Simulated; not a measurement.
# Relaxation around an S vacancy in SrAl₂S₄

An S vacancy in SrAl₂S₄, a crystal with space group Cccm: charge state +2, in a supercell of 55 atoms. The atoms were relaxed with PBEsol.

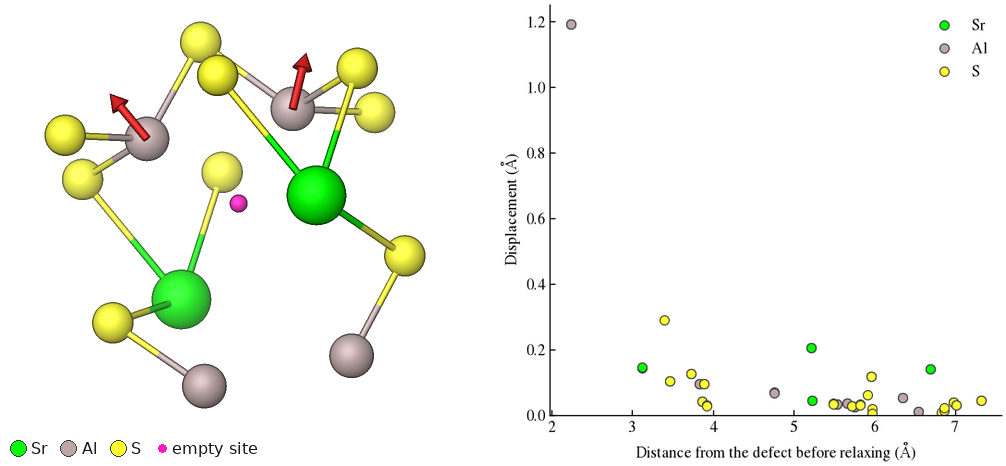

Left: the surroundings of the defect before relaxing, with arrows that show the displacements. Right: how far each atom moves.

The nearest neighbours of the empty site are two Al. Their distance from it grows from 2.24 to 3.40 Å on average. Two Sr and two S from farther out come as near as that, 3.25–3.47 Å away. The largest displacement is 1.19 Å; beyond 5.9 Å, half the shortest distance between a defect and its periodic image, no atom moves by more than 0.15 Å.

The run (relaxation of atoms, PBEsol, Sr8Al16S31, 55 atoms, charge +2, k-mesh 1×1×1, cutoff 420 eV) took 53 s on 4 threads of Arm Neoverse V2, shared host.
